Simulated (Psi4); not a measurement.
# CBrF3 (bromofluoroform) at HSE06/def2-SVP

What is the vertical singlet–triplet gap of CBrF3 (bromofluoroform) at HSE06/def2-SVP? 

The results are computed with Psi4 1.11.

**What was measured.**

NIST CCCBDB quotes, for the gas: dipole moment 0.64 D.

The results are compared with them further down.

### 1 The molecule

CBrF3 has 5 atoms, charge 0, and is taken as a singlet. SMILES: `FC(F)(F)Br`. The coordinates come from a PBE0-D4/def2-TZVP relaxation.

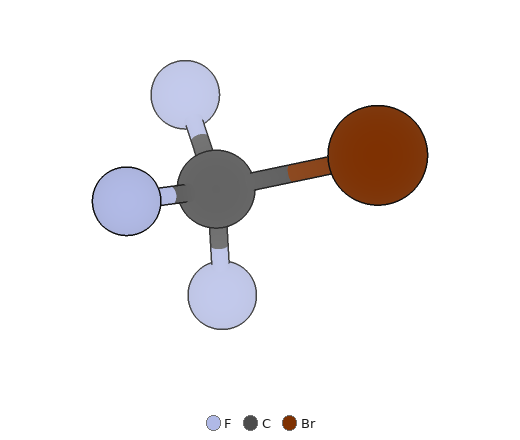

The structure, seen from a chosen angle (fluorine light blue, carbon dark grey, bromine brown).

### 2 A single-point energy at HSE06/def2-SVP

Contents of job.in:

```
memory 2200 mb

molecule system {
  F
  C 1 1.320815
  F 2 1.320811 1 108.8075
  F 2 1.320807 3 108.80662 1 118.40915
  Br 2 1.930939 4 110.12658 3 -120.79546
  units angstrom
  symmetry c1
  no_reorient
  no_com
}

set {
  basis def2-SVP
  puream true
  e_convergence 1e-09
  d_convergence 1e-08
  scf_type pk
  dft_radial_points 99
  dft_spherical_points 590
}

e_tot, wfn = energy("hse06", return_wfn=True)
print_variables()
```

Run with:

```
psi4 job.in job.out -n 1
```

job.out:

```text
[...]
  Running in c1 symmetry.
[...]
  Nuclear repulsion =  368.321292142667971
[...]
  Multiplicity = 1
[...]
  Nalpha       = 34
  Nbeta        = 34
[...]
    Number of basis functions: 88
[...]
   @RKS iter   1: -2910.26505587391512   -1.17387e+00   1.59361e-02 ADIIS/DIIS
[...]
   @RKS iter  10: -2910.60717841393762   -5.59339e-11   6.12442e-09 DIIS
[...]
    Orbital Energies [Eh]
    ---------------------
    Doubly Occupied:
       1A   -483.215015     2A    -62.641094     3A    -56.423124
       4A    -56.419252     5A    -56.419252     6A    -24.823819
       7A    -24.823741     8A    -24.823740     9A    -10.524822
      10A     -8.791297    11A     -6.603847    12A     -6.589823
      13A     -6.589823    14A     -2.686800    15A     -2.682766
      16A     -2.682766    17A     -2.671457    18A     -2.671457
      19A     -1.358717    20A     -1.260625    21A     -1.260624
      22A     -0.841638    23A     -0.713438    24A     -0.633320
      25A     -0.633320    26A     -0.592846    27A     -0.502249
      28A     -0.502248    29A     -0.466351    30A     -0.466350
      31A     -0.440378    32A     -0.400295    33A     -0.317772
      34A     -0.317772
[...]
  @RKS Final Energy: -2910.60717841393762
   => Energetics <=
    Nuclear Repulsion Energy =            368.3212921426679713
    One-Electron Energy =               -4783.4200989789469531
    Two-Electron Energy =                1601.8541568035302589
    DFT Exchange-Correlation Energy =     -97.3625283811894064
    Empirical Dispersion Energy =           0.0000000000000000
    VV10 Nonlocal Energy =                  0.0000000000000000
    Total Energy =                      -2910.6071784139376177
[...]
 Multipole Moments:
 ------------------------------------------------------------------------------------
     Multipole            Electronic (a.u.)      Nuclear  (a.u.)        Total (a.u.)
 ------------------------------------------------------------------------------------
 L = 1.  Multiply by 2.5417464519 to convert [e a0] to [Debye]
 Dipole X            :          4.4337463           -4.3224700            0.1112763
 Dipole Y            :          2.6426743           -2.5763501            0.0663241
 Dipole Z            :          1.8916761           -1.8441967            0.0474794
 Magnitude           :                                                    0.1379695
[...]
```

Wall time 14 s (1 thread of Intel Xeon 6975P-C (Granite Rapids), shared host); peak memory 0.92 GiB.

### 3 The triplet: energy and forces at UHSE06/def2-SVP

Contents of calc.inp:

```
memory 2200 mb

molecule system {
  0 3
  F      0.037000     0.053990     1.362470
  C      0.040800    -0.093400     0.049910
  F     -0.703820    -1.138350    -0.263400
  F      1.279480    -0.318030    -0.349770
  Br    -0.653460     1.495800    -0.799190
  units angstrom
  symmetry c1
  no_reorient
  no_com
}

set {
  basis                def2-SVP
  reference            uks
  puream               true
  e_convergence        1e-09
  d_convergence        1e-08
  scf_type             pk
  dft_radial_points    99
  dft_spherical_points 590
  maxiter              100
}

e_tot, wfn = gradient("hse06", return_wfn=True)
oeprop(wfn, "DIPOLE", "MULLIKEN_CHARGES", "QUADRUPOLE")
print_variables()
```

Run with:

```
psi4 -i calc.inp -o calc.out -n 1
```

calc.out (excerpt; [...] marks lines left out):

```text
[...]
  Running in c1 symmetry.
[...]
  Nuclear repulsion =  368.321308079113464
[...]
  Multiplicity = 3
[...]
  Nalpha       = 35
  Nbeta        = 33
[...]
    Number of basis functions: 88
[...]
   @UKS iter   1: -2910.11225628033071   -1.02107e+00   1.50721e-02 DIIS/ADIIS
[...]
   @UKS iter  13: -2910.38410001151215   -1.81899e-11   9.74375e-09 DIIS
[...]
   @S^2 Observed:                2.004108689E+00
[...]
  @UKS Final Energy: -2910.38410001151215
   => Energetics <=
    Nuclear Repulsion Energy =            368.3213080791134644
    One-Electron Energy =               -4783.0802036079494428
    Two-Electron Energy =                1601.8075367645674305
    DFT Exchange-Correlation Energy =     -97.4327412472441381
    Empirical Dispersion Energy =           0.0000000000000000
    VV10 Nonlocal Energy =                  0.0000000000000000
    Total Energy =                      -2910.3841000115121460
[...]
  -Total Gradient:
     Atom            X                  Y                   Z
    ------   -----------------  -----------------  -----------------
       1        0.000282001658     0.000710038681    -0.020813151721
       2       -0.045071327425     0.112255971243    -0.059564862844
       3        0.008613601758     0.019082185598     0.001123700795
       4       -0.019485649159     0.003304504809     0.007220562183
       5        0.055672505597    -0.135399409326     0.072026736059
[...]
 Multipole Moments:
 ------------------------------------------------------------------------------------
     Multipole            Electronic (a.u.)      Nuclear  (a.u.)        Total (a.u.)
 ------------------------------------------------------------------------------------
 L = 1.  Multiply by 2.5417464519 to convert [e a0] to [Debye]
 Dipole X            :         32.1215629          -32.3376738           -0.2161108
 Dipole Y            :        -73.4979935           74.0226321            0.5246386
 Dipole Z            :         39.2697973          -39.5491143           -0.2793170
 Magnitude           :                                                    0.6324299
 L = 2.  Multiply by 1.3450342976 to convert [e a0^2] to [Debye ang]
 Quadrupole XX       :       -149.8731376          121.9859419          -27.8871957
 Quadrupole XY       :        109.1069603         -109.5136765           -0.4067162
[...]
  Mulliken Charges: (a.u.)
   Center  Symbol    Alpha    Beta     Spin     Total
[...]
```

It took 27 s on 1 thread of Intel Xeon 6975P-C (Granite Rapids), shared host; peak memory 0.93 GiB.

### 4 Summary of results

At HSE06/def2-SVP:

```
                                        quantity           value
                           singlet: total energy  -2910.60718 Eh
                          singlet: dipole moment          0.35 D
                            singlet: HOMO energy        -8.65 eV
                            singlet: LUMO energy        -0.94 eV
                          singlet: HOMO–LUMO gap         7.70 eV
                           triplet: total energy  -2910.38410 Eh
                          triplet: dipole moment          1.61 D
     triplet: HOMO energy (highest over α and β)        -2.72 eV
                                   triplet: ⟨S²⟩           2.004
               triplet: largest force on an atom      8.390 eV/Å
vertical energy of the triplet above the singlet        6.070 eV
```

At this shape the triplet lies 6.07 eV (586 kJ/mol) above the singlet. At HSE06/def2-SVP: The measured dipole moment is 0.64 D (NIST CCCBDB); the computed value is 0.29 D (45 %) too low. Mulliken charges (triplet) run from -0.18 on F3 to +0.38 on C2; they depend strongly on the basis.
